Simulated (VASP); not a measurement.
# LaFe2P2: U from linear response, part 4 of 4

What U does LaFe2P2 call for? The start is a computed cell from the Materials Project.

VASP 6.6.1, plane waves and PAW; the level of theory is named at each step.

So far. Step 8 (Shifted potential, relaxed density, alpha 0.1): The run ends at a pressure of -2.86 GPa, with forces up to 0.33 eV/Å.

### Step 9. Shifted potential, frozen density, alpha 0.2 (continued)

Level of this step: PBEsol, with a shift of one shell's potential, spin-polarised from a ferromagnetic start; plane waves and PAW (Fe, Fe, La, P) (VASP).

OUTCAR, selected parts (step 9):

```text
  Total        1.2061664      1.4618034      1.3153924      0.0000000      0.0000000     -0.0127487
  in kB       12.2356666     14.8289155     13.3436839      0.0000000      0.0000000     -0.1293258
  external PRESSURE =      13.4694220 kB  Pullay stress =       0.0000000 kB

 POSITION                                       TOTAL-FORCE (eV/Angst)
 -----------------------------------------------------------------------------------
      1.89288     -0.00000      2.75501         0.001294      0.000000     -0.013852
      3.78577     -1.89288      8.26502        -0.001250      0.000000      0.027068
     -0.00000      1.89288      2.75501         0.152929      0.000000     -0.003963
      1.89288      0.00000      8.26502        -0.151208     -0.000000     -0.008618
      0.00000      0.00000      0.00000         0.049168      0.000000      0.078794
      1.89288     -1.89288      5.51002        -0.048307     -0.000000     -0.080577
      0.00000      0.00000      3.83213         0.179955      0.000000      0.251350
      1.89288     -1.89288      9.34215        -0.184027      0.000000      0.256050
      0.00000      0.00000      7.18790         0.000930      0.000000     -0.130892
      1.89288     -1.89288     12.69791         0.000515      0.000000     -0.375359
 -----------------------------------------------------------------------------------
    total drift:                                0.000047      0.000000      0.000555

  FREE ENERGIE OF THE ION-ELECTRON SYSTEM (eV)
  ---------------------------------------------------
  free  energy   TOTEN  =       -81.6061974373 eV

  energy  without entropy=      -81.5964876540  energy(sigma->0) =      -81.60134255

[... 3 parts as in an earlier step ...]

[... 1 further part left out ...]
[key lines of the parts left out:]
E-fermi :   8.8845
```

Energy at zero smearing: -81.60134 eV.

### Step 10. Shifted potential, relaxed density, alpha 0.2

INCAR

```
SYSTEM = LaFe2P2
PREC = Accurate
ENCUT = 350
EDIFF = 1E-06
NELM = 150
ISMEAR = 0
SIGMA = 0.05
LREAL = .FALSE.
ALGO = Normal
GGA = PS
NBANDS = 52
ISPIN = 2
MAGMOM = 3 3 3 3 0 0 0 0 0 0
LASPH = .TRUE.
LMAXMIX = 4
AMIX = 0.2
BMIX = 1E-04
AMIX_MAG = 0.8
BMIX_MAG = 1E-04
LORBIT = 11
LWAVE = .FALSE.
LCHARG = .FALSE.
KPAR = 4
LDAU = .TRUE.
LDAUTYPE = 3
LDAUL = 2 -1 -1 -1
LDAUU = 0.2 0 0 0
LDAUJ = 0.2 0 0 0
```

POSCAR

```
LaFe2P2
1.0
   -1.8928825844      1.8928825844      5.5100156407
    3.7857651688     -3.7857651688     11.0200312814
    1.8928825844      1.8928825844     -5.5100156407
Fe Fe La P
1 3 2 4
Direct
    0.2500000000      0.3750000000      0.5000000000
    0.2500000000      0.8750000000      0.5000000000
    0.7500000000      0.1250000000      0.5000000000
    0.7500000000      0.6250000000      0.5000000000
    0.0000000000      0.0000000000      0.0000000000
    0.0000000000      0.5000000000      0.0000000000
    0.3477425600      0.1738712800      0.0000000000
    0.3477425600      0.6738712800      0.0000000000
    0.6522574400      0.3261287200      0.0000000000
    0.6522574400      0.8261287200      0.0000000000
```

KPOINTS

```
Automatic mesh
0
Gamma
6 6 6
0 0 0
```

The projector-augmented-wave data sets are Fe, Fe, La and P (PBE family, release 64).

Launch:

```console
mpirun -np 4 vasp_std
```

The program printed:

```text
[... set-up lines as in an earlier step ...]
 entering main loop
       N       E                     dE             d eps       ncg     rms          rms(c)
DAV:   1    -0.816053463212E+02   -0.81605E+02   -0.89548E-02 24048   0.190E+00    0.164E+00
DAV:   2    -0.818720802198E+02   -0.26673E+00   -0.16348E+00 25712   0.129E+01    0.678E+00
DAV:   3    -0.815859839844E+02    0.28610E+00   -0.13218E+00 26600   0.990E+00    0.582E-01
DAV:   4    -0.815878058564E+02   -0.18219E-02   -0.48438E-02 24152   0.174E+00    0.359E-01
[...]
DAV:   9    -0.815872672778E+02    0.13540E-04   -0.90100E-05 24616   0.899E-02    0.142E-02
DAV:  10    -0.815872653077E+02    0.19701E-05   -0.17461E-05 22464   0.298E-02    0.128E-02
DAV:  11    -0.815872647756E+02    0.53214E-06   -0.28372E-06 13760   0.179E-02
   1 F= -.81587265E+02 E0= -.81582514E+02  d E =-.950101E-02  mag=     0.0000
```

Elapsed: 5.9 min, on 4 MPI ranks of AMD EPYC 7R43, shared host; peak memory 3.1 GiB.

Parts of OUTCAR (step 10):

```text
  Total       -2.7802479     -2.6809357     -3.3848018      0.0000000      0.0000000      0.0012228
  in kB      -28.2035597    -27.1961119    -34.3363123      0.0000000      0.0000000      0.0124046
  external PRESSURE =     -29.9119946 kB  Pullay stress =       0.0000000 kB

 POSITION                                       TOTAL-FORCE (eV/Angst)
 -----------------------------------------------------------------------------------
      1.89288     -0.00000      2.75501        -0.001107      0.000000      0.001231
      3.78577     -1.89288      8.26502        -0.000467      0.000000      0.010138
     -0.00000      1.89288      2.75501         0.013243      0.000000     -0.004961
      1.89288      0.00000      8.26502        -0.011696      0.000000     -0.006558
      0.00000      0.00000      0.00000         0.001593      0.000000      0.004333
      1.89288     -1.89288      5.51002        -0.001560      0.000000     -0.004016
      0.00000      0.00000      3.83213         0.056569     -0.000000      0.288177
      1.89288     -1.89288      9.34215        -0.059374      0.000000      0.287931
      0.00000      0.00000      7.18790         0.001545     -0.000000     -0.247873
      1.89288     -1.89288     12.69791         0.001254     -0.000000     -0.328403
 -----------------------------------------------------------------------------------
    total drift:                                0.000105     -0.000000      0.000201

  FREE ENERGIE OF THE ION-ELECTRON SYSTEM (eV)
  ---------------------------------------------------
  free  energy   TOTEN  =       -81.5872647756 eV

  energy  without entropy=      -81.5777637617  energy(sigma->0) =      -81.58251427

 magnetization (x)
# of ion       s       p       d       f       tot
--------------------------------------------------
    1       -0.000   0.000   0.000   0.000   0.000
    2        0.000   0.000   0.000   0.000   0.000
    3        0.000   0.000   0.000   0.000   0.000
    4       -0.000  -0.000  -0.000   0.000  -0.000
    5        0.000  -0.000  -0.000   0.000   0.000
    6        0.000  -0.000   0.000   0.000   0.000
    7       -0.000  -0.000   0.000   0.000  -0.000
    8        0.000   0.000   0.000   0.000   0.000
    9       -0.000   0.000   0.000   0.000  -0.000
   10        0.000  -0.000   0.000   0.000  -0.000
--------------------------------------------------
tot          0.000  -0.000   0.000   0.000   0.000

[... 2 parts as in an earlier step ...]

[... 1 further part left out ...]
[key lines of the parts left out:]
E-fermi :   8.8967
```

Energy at zero smearing: -81.58251 eV.

The run ends at a pressure of -2.99 GPa, with forces up to 0.33 eV/Å.

### Step 11. Summary

This step: linear-response U, PBEsol; plane waves and PAW (VASP 6.6.1).

This step runs nothing: it gathers the runs above.

This step gave:

```yaml
bare_response: 1.177 e/eV
screened_response: 0.2030 e/eV
u_from_linear_response: 4.076 eV
```

Table of electrons in the shell of the shifted atom by potential shift:

```csv
potential shift (eV),frozen density (e),relaxed density (e)
-0.200,6.36,6.56
-0.100,6.48,6.58
0.000,6.60,6.60
0.100,6.71,6.62
0.200,6.83,6.64
```

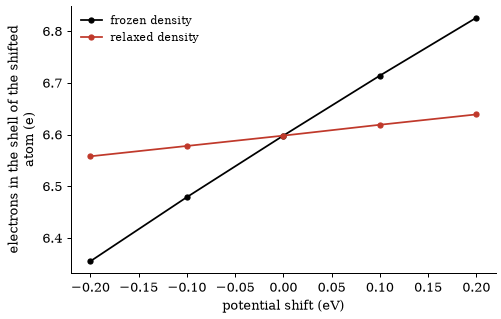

Electrons in the shell of the shifted atom, plotted against potential shift.

### Step 12. Summary of results

| Property | Result |
| --- | --- |
| U from linear response | 4.08 eV |
| bare response | 1.18 e/eV |
| screened response | 0.203 e/eV |

**Reading.** Linear response gives U = 4.1 eV for the d shell of Fe. U = 1/χ − 1/χ₀, with χ the screened and χ₀ the bare slope of the shell's charge; in this program a positive shift raises the charge. The charges are printed to three decimals, which adds noise to both slopes. The value belongs to this projector sphere, magnetic state and cell; a small cell changes it, since the images are shifted too. The bare response exceeds the screened one, as it must for a positive U.

[Lines on the potential files, build, host, timing and source positions are cut from VASP's logs without a mark.]

[Logs are printed without paths, hosts, clocks, repeated set-up lines and the standing remarks that a program may print on its own settings, such as how far it seeks lower states.]

[Hosts, paths, dates, database ids (printed as entryN), source tags and the programs' standing remarks are cut or masked in the printed files.]

[Runs that stopped without an error message from VASP are left out.]

[In band tables of VASP the shares of atoms and orbitals are scaled to a sum of 1 inside the atoms' spheres.]
